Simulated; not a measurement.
Redistribution: CHBr2F + CH3Cl → CH2BrF + CH2BrCl

Species: CHBr2F (dibromofluoromethane) `FC(Br)Br`, singlet; CH3Cl (chloromethane) `CCl`, singlet; CH2BrF (bromofluoromethane) `FCBr`, singlet; CH2BrCl (bromochloromethane) `ClCBr`, singlet. The partners trade Br for H; both sit on C, so the bond types are kept.

Shapes, held fixed at every level: PBE0-D4/def2-TZVP. Programs: an electronic-structure code. The zero-point and thermal change to 298 K, harmonic and unscaled (PBE0-D4/def2-TZVP), is +2.1 kJ/mol.

**What was measured.** Tabulated heats of formation (Active Thermochemical Tables): CHBr2F -179.5; CH3Cl -82.6; CH2BrF -212.4; CH2BrCl -44.7 kJ/mol, which give ΔH(298 K) = +5.0 kJ/mol.

| level | kind | ΔH (kJ/mol) | computed − measured | core time (all species) |
| --- | --- | --- | --- | --- |
| HF/def2-SVP | Hartree–Fock | -7.3 | -12.3 | – |
| PBE-D4/def2-TZVPP | GGA | +4.7 | -0.3 | 14 s |
| r2SCAN-D4/def2-TZVPP | meta-GGA | +5.0 | 0.0 | 30 s |
| B3LYP-D4/def2-TZVPP | global hybrid | +1.8 | -3.3 | 22 s |
| wB97X-V/def2-TZVPP | range-separated hybrid | +1.7 | -3.3 | 43 s |
| B2PLYP/def2-TZVPP | double hybrid | +0.6 | -4.4 | 27 s |
| CCSD(T)/def2-SVP | coupled cluster or CI | +1.7 | -3.3 | 23 s |
| CCSD(T)/def2-TZVPP | coupled cluster or CI | +0.4 | -4.6 | 4.5 min |

Nearest: r2SCAN-D4/def2-TZVPP (0.0); farthest: HF/def2-SVP (-12.3). 7 of 8 levels lie within 10 kJ/mol. Relativity is left out for Br unless named. Correlated rows may include outer-core shells of Br, which these sets cover unevenly. Core time is wall time times threads, on shared x86 and Arm servers, and rough.

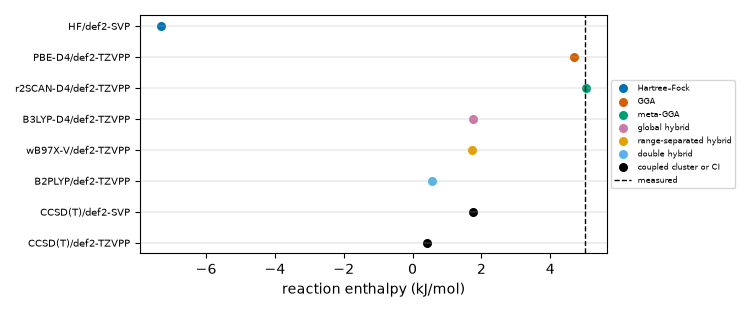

The values of the table, level by level.

Cost: 32 timed runs behind this (inputs of 5 atoms) needed 0.45 to 59 s of wall time each (median 2.5 s), on 2 to 4 threads of Arm Neoverse V1 or Arm Neoverse V2 (where recorded). Among them: CCSD(T)/def2-SVP single point (4 runs), 0.45 to 4.5 s each; B3LYP-D4/def2-TZVPP single point (4 runs), 1.1 to 2.7 s each; wB97X-V/def2-TZVPP single point (4 runs), 2.3 to 4.9 s each; PBE0-D4/def2-TZVP vibrational analysis (4 runs), 14 to 59 s each. Each time covers all that its run computed. Some hosts were shared, so the times are rough. The program was a development build.
